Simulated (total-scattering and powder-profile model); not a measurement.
# Reading crystallite size from peak widths: SrRh₂

SrRh₂ in the cubic space group Fd3̄m; a = 7.695 Å. The lines were simulated for Cu Kα₁ and Kα₂ radiation with everything equal but the crystallites: large ones, ones of 20 nm and 8 nm, and ones with a microstrain of 0.2 %. The left panel shows the shape that the simulation gives one line, without its neighbours; the right one shows the widths of all lines. All widths are those of the Kα₁ line alone; the Kα₂ line beside it widens the peak that is measured.

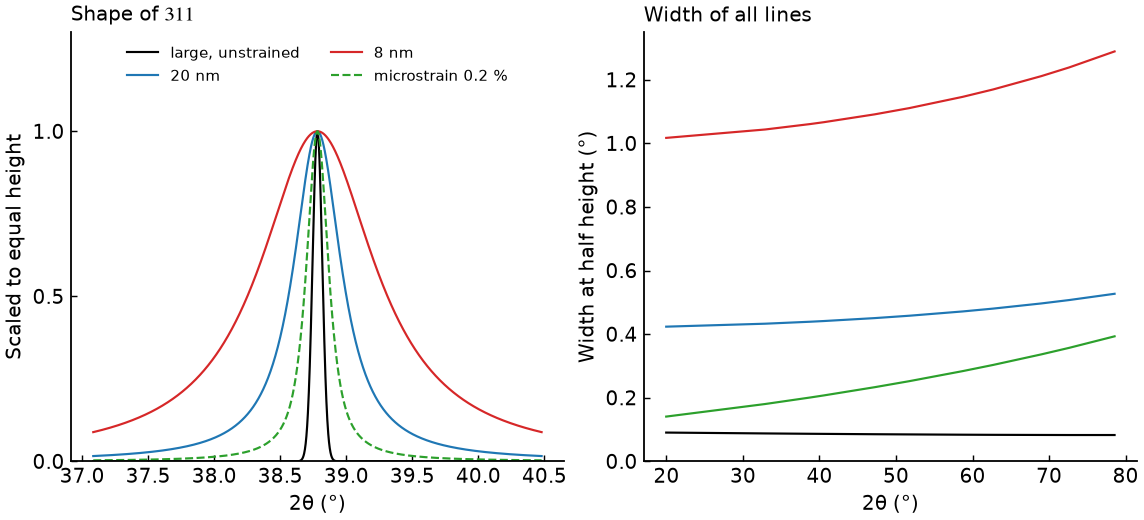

(311) at 38.8° is 0.087° wide for large, unstrained crystallites, which is the instrument's share, and 1.061° for crystallites of 8 nm. Scherrer's formula D = 0.9λ/(β cos θ), with the difference of 0.974° as β, gives 8.6 nm against the 8 nm put in; the two widths don't simply add, since the instrument's part is Gaussian and that of the size Lorentzian. Microstrain, a spread of the lattice constants, broadens lines by 4ε tan θ and so acts most at high angles (0.141° to 0.393° wide over this range at 0.2 %), while the size broadens them by 1/cos θ, nearly evenly at low angles. That difference tells the two apart.
